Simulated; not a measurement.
# The first electron to leave Rb¹⁰⁺

Rb¹⁰⁺ stands in [Ar] 3d(3/2: 4, 5/2: 5). From which sub-shell is an electron easiest to take? Each removal is a run of its own. The parent's configuration is the lowest that an earlier search found at this level.

Method: Dirac Kohn-Sham, PBE, spin-unpolarised, spherical densities, finite nucleus. Code: a radial shooting solver on a logarithmic mesh, Libxc functionals.

2 further runs of the same task are left out: 2 set aside as unsound or not needed.

**1. Starting point**

* element: rubidium (Z = 37)
* charge: +10
* electrons: 27
* configuration: [Ar] 3d(3/2: 4, 5/2: 5)
* nuclear rms radius: 4.2036 fm

In the logs a row gives level, spin channel, occupation and eigenvalue; Etot, Ekin, Encl (electron-nucleus), Eh (Hartree) and Exc are energies, all in hartree; err is the last residual, it the number of iterations.

A shell typed twice in an input gives the lower j, then the higher j.

**2. The parent, Rb¹⁰⁺**

From an earlier run at this level the parent has E = -2947.022003 hartree and these outer levels (eV):

| level | occupation | energy (eV) |
| --- | --- | --- |
| 2s1/2 | 2 | -2212.5 |
| 2p1/2 | 2 | -2026.4 |
| 2p3/2 | 4 | -1965.5 |
| 3s1/2 | 2 | -491.98 |
| 3p1/2 | 2 | -425.01 |
| 3p3/2 | 4 | -415.45 |
| 3d3/2 | 4 | -298.52 |
| 3d5/2 | 5 | -296.83 |

**3. Remove 3d5/2: [Ar] 3d(3/2: 4, 5/2: 4)**

Settings of this run:

```text
Z 37
configuration [Ar] 3d4 3d4
relativity Dirac
functional pbe,pbe
spin unpolarised
j_filling energy
nucleus finite rms 4.2036 fm
c 137.035999084
```

Output:

```text
1s1/2   1   2.0000        -561.71983993
2s1/2   1   2.0000         -83.11593041
2p1/2   1   2.0000         -76.28045204
2p3/2   1   4.0000         -74.04239793
3s1/2   1   2.0000         -19.59344124
3p1/2   1   2.0000         -17.13380794
3p3/2   1   4.0000         -16.77196306
3d3/2   1   4.0000         -12.50078514
3d5/2   1   4.0000         -12.43525435
Etot -2935.355707438896
Ekin 3020.4520911206046
Encl -6847.522173542198
Eh 984.6498103032302
Exc -92.935435320532
err 6.069340021638796e-09
it 13
```

E − E(parent) = 317.46 eV.

**4. Remove 3d3/2: [Ar] 3d(3/2: 3, 5/2: 5)**

Input: that of step 3 with these lines changed.

```diff
@@ -1,3 +1,3 @@
 Z 37
-configuration [Ar] 3d4 3d4
+configuration [Ar] 3d3 3d5
 relativity Dirac
```

Output:

```text
1s1/2   1   2.0000        -561.73104480
2s1/2   1   2.0000         -83.12511550
2p1/2   1   2.0000         -76.29026674
2p3/2   1   4.0000         -74.05212169
3s1/2   1   2.0000         -19.59637768
3p1/2   1   2.0000         -17.13684821
3p3/2   1   4.0000         -16.77491036
3d3/2   1   3.0000         -12.50413396
3d5/2   1   5.0000         -12.43856726
Etot -2935.2901586939615
Ekin 3020.2563608190458
Encl -6847.117188679807
Eh 984.4970889068037
Exc -92.92641974000328
err 6.0701214199540926e-09
it 13
```

E − E(parent) = 319.24 eV.

**5. Remove 3p3/2: [Ne] 3s2 3p(1/2: 2, 3/2: 3) 3d(3/2: 4, 5/2: 5)**

Input: that of step 4 with these lines changed.

```diff
@@ -1,3 +1,3 @@
 Z 37
-configuration [Ar] 3d3 3d5
+configuration [Ne] 3s2 3p2 3p3 3d4 3d5
 relativity Dirac
```

Output:

```text
1s1/2   1   2.0000        -561.91207186
2s1/2   1   2.0000         -83.07593421
2p1/2   1   2.0000         -76.26667413
2p3/2   1   4.0000         -74.02435237
3s1/2   1   2.0000         -19.57951332
3p1/2   1   2.0000         -17.12074148
3p3/2   1   3.0000         -16.75974083
3d3/2   1   4.0000         -12.47355416
3d5/2   1   5.0000         -12.40838244
Etot -2931.011649941921
Ekin 3015.9164000332935
Encl -6838.864042684297
Eh 984.7390112490322
Exc -92.80301853994969
err 6.545598663535393e-09
it 13
```

E − E(parent) = 435.66 eV.

**6. Remove 3p1/2: [Ne] 3s2 3p(1/2: 1, 3/2: 4) 3d(3/2: 4, 5/2: 5)**

Input: that of step 5 with these lines changed.

```diff
@@ -1,3 +1,3 @@
 Z 37
-configuration [Ne] 3s2 3p2 3p3 3d4 3d5
+configuration [Ne] 3s2 3p1 3p4 3d4 3d5
 relativity Dirac
```

Output:

```text
1s1/2   1   2.0000        -561.95238392
2s1/2   1   2.0000         -83.09937652
2p1/2   1   2.0000         -76.29108554
2p3/2   1   4.0000         -74.04849308
3s1/2   1   2.0000         -19.58957486
3p1/2   1   1.0000         -17.13106059
3p3/2   1   4.0000         -16.76975748
3d3/2   1   4.0000         -12.48449126
3d5/2   1   5.0000         -12.41922775
Etot -2930.65049806225
Ekin 3014.797366832732
Encl -6836.962561966773
Eh 984.2874723489651
Exc -92.772775277174
err 6.4905964491029404e-09
it 13
```

E − E(parent) = 445.49 eV.

**7. All runs together**

| case | final configuration | Δ-SCF (eV) | −ε of the level emptied (eV) |
| --- | --- | --- | --- |
| remove 3d5/2 | [Ar] 3d(3/2: 4, 5/2: 4) | 317.46 | 296.83 |
| remove 3d3/2 | [Ar] 3d(3/2: 3, 5/2: 5) | 319.24 | 298.52 |
| remove 3p3/2 | [Ne] 3s2 3p(1/2: 2, 3/2: 3) 3d(3/2: 4, 5/2: 5) | 435.66 | 415.45 |
| remove 3p1/2 | [Ne] 3s2 3p(1/2: 1, 3/2: 4) 3d(3/2: 4, 5/2: 5) | 445.49 | 425.01 |

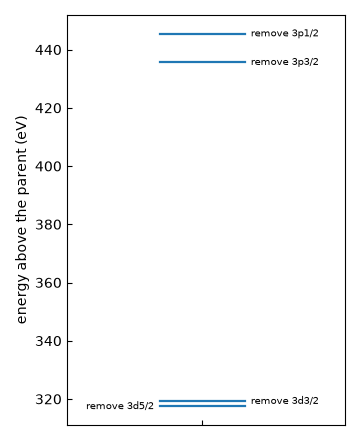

Cost of each removal (blue) and rearrangement (red).

Removal from 3d5/2 costs least (317.46 eV), ahead of 3d3/2 (319.24 eV). 3d5/2 is also the highest occupied level of the parent. NIST lists 313 eV (theoretical), between the same two configurations. Spin polarisation and multiplet splitting are left out, so open shells lie too high by an amount that depends on their filling.

Cost: 5 timed runs behind this needed 0.05 to 0.06 s of wall time each (median 0.06 s), on one thread (processor not recorded).
